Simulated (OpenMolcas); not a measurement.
**Multiconfigurational calculation, with input and output: Cu³⁺**

Cu³⁺, among 6 point charges of −1.3 e at 1.99 Å, tetragonal octahedron (D4h), axial distortion 0.88, whose field is part of the energies. Computed at this level: state-averaged CASSCF, active space 8 electrons in the shell 3d, basis ANO-RCC-VDZP, DKH2 scalar Hamiltonian, spin-orbit coupling by RASSI with atomic mean-field integrals (OpenMolcas).

## The input
```
&GATEWAY
Coord
1

Cu 0.0 0.0 0.0
Basis=ANO-RCC-VDZP
Group=XYZ
NoMove
AngMom=0.0 0.0 0.0
AMFI
XField
3 Angstrom 0
1.990000 0.000000 0.000000 -1.300000
0.000000 1.990000 0.000000 -1.300000
0.000000 0.000000 1.751200 -1.300000
&SEWARD
&RASSCF
FileOrb=start.orb
Symmetry=1
Spin=3
nActEl=8 0 0
Inactive=3 6
Ras2=5 0
CIRoot=10 10 1
SDav=10
CIMx=300
Iter=120 100
PrWF=0.3
OrbListing=Nothing
MaxOrb=0
>>> COPY $Project.JobIph JOB001
&RASSCF
FileOrb=start.orb
Symmetry=1
Spin=1
nActEl=8 0 0
Inactive=3 6
Ras2=5 0
CIRoot=15 15 1
SDav=15
CIMx=300
Iter=120 100
PrWF=0.3
OrbListing=Nothing
MaxOrb=0
>>> COPY $Project.JobIph JOB002
&RASSI
NrOfJobIphs=2 10 15
1 2 3 4 5 6 7 8 9 10
1 2 3 4 5 6 7 8 9 10 11 12 13 14 15
IphNames
JOB001
JOB002
EJob
SpinOrbit
DIPRint=1.0
SOCoupling=1000.0
Subsets=2
Property=9
'ANGMOM' 1 'ANGMOM' 2 'ANGMOM' 3 'MLTPL  1' 1 'MLTPL  1' 2 'MLTPL  1' 3
'AMFI' 1 'AMFI' 2 'AMFI' 3
SOProperty=3
'ANGMOM' 1 'ANGMOM' 2 'ANGMOM' 3
```

The file start.orb holds starting orbitals from an earlier step. A driver script formed the levels outside the program, from RASSI's spin-orbit matrix and the active-space energies, averaged over the components of each term or state.

Launched with:
```bash
OMP_NUM_THREADS=1 MOLCAS_MEM=1689 MOLCAS_PROJECT=a pymolcas a.inp > a.log  # once for each step of the input, in one work folder
```

## Log (extracts)
```
--- SEWARD ---
Basis set label: CU.ANO-RCC...5S4P2D1F.

      Electronic valence basis set:
      ------------------
      Associated Effective Charge  29.000000 au
      Associated Actual Charge     29.000000 au
      Nuclear Model: Point charge

      Shell  nPrim  nBasis  Cartesian Spherical Contaminant
         s      21       5        X
         p      15       4        X
         d      10       2                 X
         f       6       1                 X
                  Relativistic Douglas-Kroll-Hess integrals:
                    - DKH order of Hamiltonian: 2
                    - DKH order of Properties : 0
                  Atomic mean-field integrals
--- RASSCF ---
Wave function specifications:
      -----------------------------

      Number of closed shell electrons          18
      Number of electrons in active shells       8
      Max number of holes in RAS1 space          0
      Max nr of electrons in RAS3 space          0
      Number of inactive orbitals                9
      Number of active orbitals                  5
      Number of secondary orbitals              20
      Spin quantum number                      1.0
      State symmetry                             1
Orbital specifications:
      -----------------------

      Symmetry species                           1   2
                                                ag  au
      Frozen orbitals                            0   0
      Inactive orbitals                          3   6
      Active orbitals                            5   0
      RAS1 orbitals                              0   0
      RAS2 orbitals                              5   0
      RAS3 orbitals                              0   0
      Secondary orbitals                         7  13
      Deleted orbitals                           0   0
      Number of basis functions                 15  19
      Number of CSFs                            10
      Number of root(s) required                10
      Iter CI   SX   CI       RASSCF       Energy    max ROT     max BLB   max BLB  Level Ln srch  Step   QN
          iter iter root      energy       change     param      element    value   shift minimum  type update
 Nr of preliminary CI iterations:   1
      Total energies have been shifted. Add                -1000.00 au
        1   1    6    0  -656.97841910    0.00E+00  -1.52E-01*   6  13 1  7.84E-01*  0.00   0.00    SX    NO
        2   1    6    0  -657.28159768   -3.03E-01* -8.25E-02    4  10 2  4.85E-01*  0.00   0.00    SX    NO
        3   1    6    0  -657.32710686   -4.55E-02*  6.61E-02    6  12 2 -2.88E-01*  0.00   0.00    SX    NO
        4   1    6    0  -657.35413142   -2.70E-02* -5.21E-02    4  10 2  2.34E-01*  0.00   0.00    SX    NO
        5   1    6    0  -657.36541878   -1.13E-02* -2.12E-02    6  12 2 -1.86E-01*  0.00   0.55    LS   YES
        6   1    5    0  -657.39004887   -2.46E-02* -2.66E-03    6  13 1  1.75E-02*  0.00   1.11    QN   YES
        7   1    4    0  -657.39028993   -2.41E-04*  7.76E-05    5  11 2  1.18E-03*  0.00   0.97    QN   YES
        8   1    4    0  -657.39029041   -4.79E-07* -1.07E-05    5  11 2  9.61E-05   0.00   1.05    QN   YES
        9   1    3    0  -657.39029041   -4.21E-09  -1.89E-06    6  13 1  7.98E-06   0.00   1.09    QN   YES
      Convergence after  9 iterations
       10   1    3    0  -657.39029041   -4.91E-11  -1.89E-06    6  12 2 -6.86E-07   0.00   1.09    QN   YES
      Natural orbitals and occupation numbers for root  1
      sym 1:   2.000000   2.000000   1.000000   2.000000   1.000000
      Natural orbitals and occupation numbers for root  2
      sym 1:   1.000000   2.000000   1.000000   2.000000   2.000000
      Natural orbitals and occupation numbers for root  3
      sym 1:   2.000000   1.306075   1.306075   1.693925   1.693925
::    RASSCF root number  1 Total energy:  -1657.43297119
::    RASSCF root number  2 Total energy:  -1657.42433722
::    RASSCF root number  3 Total energy:  -1657.42307806
::    RASSCF root number  4 Total energy:  -1657.42307806
::    RASSCF root number  5 Total energy:  -1657.41602939
::    RASSCF root number  6 Total energy:  -1657.41253005
::    RASSCF root number  7 Total energy:  -1657.41253005
::    RASSCF root number  8 Total energy:  -1657.32370533
::    RASSCF root number  9 Total energy:  -1657.32370533
::    RASSCF root number 10 Total energy:  -1657.31093942
--- RASSCF ---
Wave function specifications:
      -----------------------------

      Number of closed shell electrons          18
      Number of electrons in active shells       8
      Max number of holes in RAS1 space          0
      Max nr of electrons in RAS3 space          0
      Number of inactive orbitals                9
      Number of active orbitals                  5
      Number of secondary orbitals              20
      Spin quantum number                      0.0
      State symmetry                             1
Orbital specifications:
      -----------------------

      Symmetry species                           1   2
                                                ag  au
      Frozen orbitals                            0   0
      Inactive orbitals                          3   6
      Active orbitals                            5   0
      RAS1 orbitals                              0   0
      RAS2 orbitals                              5   0
      RAS3 orbitals                              0   0
      Secondary orbitals                         7  13
      Deleted orbitals                           0   0
      Number of basis functions                 15  19
      Number of CSFs                            15
      Number of root(s) required                15
      Iter CI   SX   CI       RASSCF       Energy    max ROT     max BLB   max BLB  Level Ln srch  Step   QN
          iter iter root      energy       change     param      element    value   shift minimum  type update
 Nr of preliminary CI iterations:   1
      Total energies have been shifted. Add                -1000.00 au
        1   1    5    0  -657.29362020    0.00E+00   3.26E-03    8  15 1 -1.27E-02*  0.00   0.00    SX    NO
        2   1    5    0  -657.29369790   -7.77E-05*  2.05E-03    6  12 2 -1.10E-02*  0.00   0.00    SX    NO
        3   1    5    0  -657.29371712   -1.92E-05*  1.84E-03    6  12 2  7.79E-03*  0.00   0.00    SX    NO
        4   1    5    0  -657.29372998   -1.29E-05*  1.55E-03    6  12 2 -6.84E-03*  0.00   0.00    SX    NO
        5   1    5    0  -657.29373931   -9.33E-06*  7.07E-04    6  12 2  5.77E-03*  0.00   0.54    LS   YES
        6   1    3    0  -657.29376314   -2.38E-05*  3.47E-06    8  15 1 -2.15E-05   0.00   1.00    QN   YES
        7   1    2    0  -657.29376314   -4.22E-10   3.88E-07    6  12 2 -2.57E-06   0.00   1.06    QN   YES
      Convergence after  7 iterations
        8   1    2    0  -657.29376314   -1.82E-12   3.88E-07    6  12 2 -2.83E-07   0.00   1.06    QN   YES
      Natural orbitals and occupation numbers for root  1
      sym 1:   1.297777   1.297777   2.000000   1.702223   1.702223
      Natural orbitals and occupation numbers for root  2
      sym 1:   0.925529   1.472558   1.959536   1.959536   1.682841
      Natural orbitals and occupation numbers for root  3
      sym 1:   1.366543   2.000000   1.633457   1.633457   1.366543
::    RASSCF root number  1 Total energy:  -1657.34455295
::    RASSCF root number  2 Total energy:  -1657.34237861
::    RASSCF root number  3 Total energy:  -1657.33928354
::    RASSCF root number  4 Total energy:  -1657.33474201
::    RASSCF root number  5 Total energy:  -1657.33474201
::    RASSCF root number  6 Total energy:  -1657.29977898
::    RASSCF root number  7 Total energy:  -1657.29920148
::    RASSCF root number  8 Total energy:  -1657.29920148
::    RASSCF root number  9 Total energy:  -1657.29356561
::    RASSCF root number 10 Total energy:  -1657.29107972
::    RASSCF root number 11 Total energy:  -1657.28402994
::    RASSCF root number 12 Total energy:  -1657.28402994
::    RASSCF root number 13 Total energy:  -1657.28021984
::    RASSCF root number 14 Total energy:  -1657.27942056
::    RASSCF root number 15 Total energy:  -1657.10022048
--- RASSI ---
SPIN-FREE ENERGIES:
  (Shifted by EMIN (a.u.) =      -1657.4329711946)

 SF State       Relative EMIN(au)   Rel lowest level(eV)    D:o, cm**(-1)      L_eff

     1             0.0000000000        0.0000000000              0.0000         3.0
     2             0.0086339778        0.2349425045           1894.9391         3.0
     3             0.0098931365        0.2692059583           2171.2925         3.0
     4             0.0098931365        0.2692059583           2171.2925         3.0
     5             0.0169418056        0.4610100166           3718.2965         3.0
     6             0.0204411443        0.5562318737           4486.3126         3.0
     7             0.0204411443        0.5562318737           4486.3126         3.0
    11             0.0884182477        2.4059830884          19405.5623         2.1
    12             0.0905925811        2.4651497140          19882.7733         2.2
    13             0.0936876566        2.5493710103          20562.0639         2.0
    14             0.0982291802        2.6729521620          21558.8131         2.1
    15             0.0982291802        2.6729521620          21558.8131         2.1
     8             0.1092658649        2.9732756543          23981.0854         1.0
     9             0.1092658649        2.9732756543          23981.0854         1.0
    10             0.1220317716        3.3206536705          26782.8781         1.0
    16             0.1331922127        3.6243447444          29232.3118         3.9
    17             0.1337697196        3.6400595082          29359.0599         4.0
    18             0.1337697196        3.6400595082          29359.0599         4.0
    19             0.1394055801        3.7934190855          30595.9883         4.0
    20             0.1418914735        3.8610636913          31141.5788         4.0
    21             0.1489412498        4.0528978764          32688.8259         4.0
    22             0.1489412498        4.0528978764          32688.8259         4.0
    23             0.1527513562        4.1565761542          33525.0476         4.0
    24             0.1535506353        4.1783256463          33700.4691         4.0
    25             0.3327507167        9.0546082756          73030.3409         0.0
     Dipole printing threshold changed to   1.00000000E+00
Eigenvalues of complex Hamiltonian:
   -----------------------------------
  (Shifted by EMIN (a.u.) =      -1657.4329711946)

 SO State       Relative EMIN(au)   Rel lowest level(eV)    D:o, cm**(-1)     J-value

     1            -0.0030388156        0.0000000000              0.0000         3.3
     2            -0.0029386843        0.0027247117             21.9763         2.9
     3            -0.0029386843        0.0027247117             21.9763         2.9
     4             0.0037355016        0.1843385604           1486.7908         3.5
     5             0.0050709979        0.2206792671           1779.8983         3.6
     6             0.0050709979        0.2206792671           1779.8983         3.6
     7             0.0061457748        0.2499254367           2015.7846         3.7
     8             0.0098458184        0.3506087512           2827.8503         2.3
     9             0.0106047137        0.3712593443           2994.4086         2.3
    10             0.0117897999        0.4035071821           3254.5049         2.3
    11             0.0120049265        0.4093610757           3301.7197         2.6
    12             0.0120049265        0.4093610757           3301.7197         2.6
    13             0.0134391602        0.4483885635           3616.4977         2.1
    14             0.0160715462        0.5200194365           4194.2396         2.4
    15             0.0187210027        0.5921148190           4775.7281         2.3
    16             0.0187210027        0.5921148190           4775.7281         2.3
    17             0.0222639696        0.6885238607           5553.3195         1.8
    18             0.0222639696        0.6885238607           5553.3195         1.8
    19             0.0224561742        0.6937540131           5595.5035         2.1
    20             0.0263073319        0.7985493539           6440.7349         1.5
    21             0.0268020484        0.8120112766           6549.3126         1.2
    22             0.0874567896        2.4625108671          19861.4896         1.1
    23             0.0898996042        2.5289832391          20397.6254         2.2
    24             0.0917550999        2.5794738478          20804.8597         1.0
    25             0.0961060736        2.6978698731          21759.7880         1.8
    26             0.0961060736        2.6978698731          21759.7880         1.8
    27             0.1088541120        3.0447616701          24557.6590         1.0
    28             0.1096668541        3.0668775109          24736.0353         1.0
    29             0.1109641259        3.1021780747          25020.7536         1.5
    30             0.1109641259        3.1021780747          25020.7536         1.5
    31             0.1112072024        3.1087925216          25074.1027         1.4
    32             0.1114084659        3.1142691822          25118.2749         1.0
    33             0.1227948707        3.4241090416          27617.3019         1.4
    34             0.1228722066        3.4262134567          27634.2752         1.2
    35             0.1228722066        3.4262134567          27634.2752         1.2
    36             0.1336093779        3.7183867732          29990.8119         3.8
    37             0.1340034487        3.7291099847          30077.3004         3.8
    38             0.1340034487        3.7291099847          30077.3004         3.8
    39             0.1395622756        3.8803733722          31297.3219         3.5
    40             0.1420266676        3.9474328948          31838.1935         3.5
    41             0.1490797832        4.1393579477          33386.1734         2.9
Weights of the five most important spin-orbit-free states for each spin-orbit state.

 SO State  Total energy (au)           Spin-free states, spin, and weights
 -------------------------------------------------------------------------------------------------------
    1        -0.003039       1 1.0  0.8024    4 1.0  0.0980    3 1.0  0.0980   20 0.0  0.0007    7 1.0  0.0003
    2        -0.002939       1 1.0  0.8212    2 1.0  0.1010    4 1.0  0.0469    3 1.0  0.0158    6 1.0  0.0065
    3        -0.002939       1 1.0  0.8212    2 1.0  0.1010    3 1.0  0.0469    4 1.0  0.0158    7 1.0  0.0065
    4         0.003736       2 1.0  0.5209    4 1.0  0.2110    3 1.0  0.2110    6 1.0  0.0279    7 1.0  0.0279
    5         0.005071       2 1.0  0.3931    4 1.0  0.2934    3 1.0  0.1760    5 1.0  0.1034    7 1.0  0.0321
    6         0.005071       2 1.0  0.3931    3 1.0  0.2934    4 1.0  0.1760    5 1.0  0.1034    6 1.0  0.0321
    7         0.006146       3 1.0  0.3532    4 1.0  0.3532    5 1.0  0.2812    7 1.0  0.0052    6 1.0  0.0052
    8         0.009846       4 1.0  0.3907    3 1.0  0.3907    7 1.0  0.1090    6 1.0  0.1090   23 0.0  0.0005
    9         0.010605       4 1.0  0.3883    3 1.0  0.3883    1 1.0  0.1852    7 1.0  0.0181    6 1.0  0.0181
   10         0.011790       2 1.0  0.4228    3 1.0  0.2846    4 1.0  0.2846    7 1.0  0.0038    6 1.0  0.0038
   11         0.012005       2 1.0  0.4376    5 1.0  0.1685    1 1.0  0.1606    4 1.0  0.1155    3 1.0  0.0996
   12         0.012005       2 1.0  0.4376    5 1.0  0.1685    1 1.0  0.1606    3 1.0  0.1155    4 1.0  0.0996
```

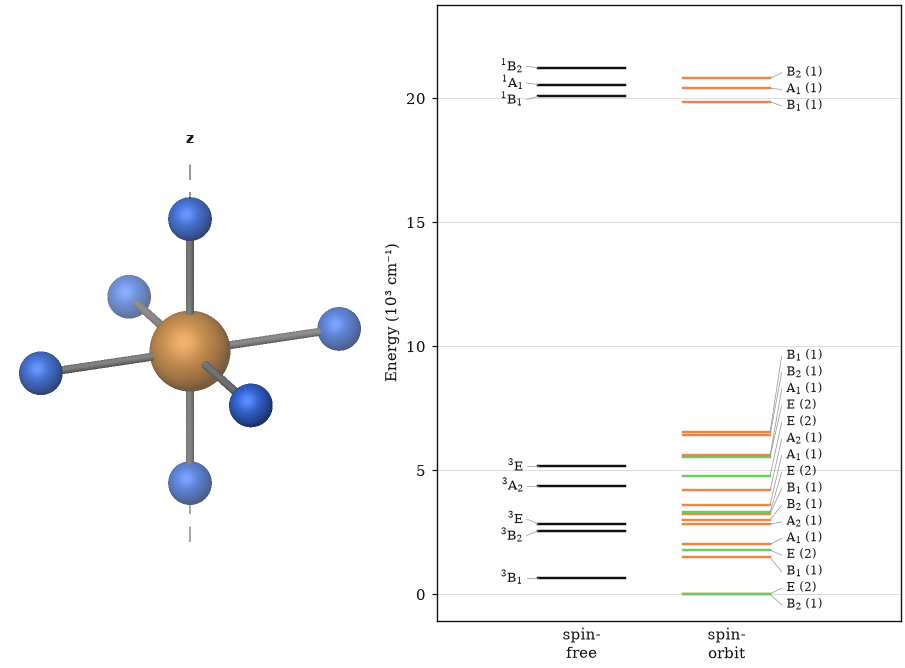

Cu³⁺ (3d⁸) among 6 point charges of −1.3 e at 1.99 Å, arranged as: tetragonal octahedron (D4h), axial distortion 0.88, with its levels. Labels give the representation in O, Td, D4 or D3 as the site allows (double group for half-integer spin) where it could be assigned and, in brackets, the degeneracy; spin-free states, where drawn, share the zero of the spin-orbit levels. The ground level is B₂, non-degenerate, 100 % from states of spin multiplicity 3. The next level lies at 22 cm⁻¹ (E). The lowest spin-free state is ³B₁, from the free-ion F term; of the same spin there follow at 1,890 cm⁻¹ (³B₂), 2,170 cm⁻¹ (³E) and 3,720 cm⁻¹ (³A₂) above it.

## Summary

- outcome: converged
- energy of the lowest spin-free term: −1657.43297 hartree
- energy of the lowest spin-orbit level: −1657.43601 hartree
- largest spread among components of a term: 0.0 cm⁻¹
- hardware: 1 thread of Arm Neoverse V2, 24 GiB of memory available, shared host
- wall time: 4.4 s

## Notes

Without dynamic correlation the splittings between terms come out too large, often by 20 to 50 %. Caveats: point charges lack covalency, field too small at true ligand charges.
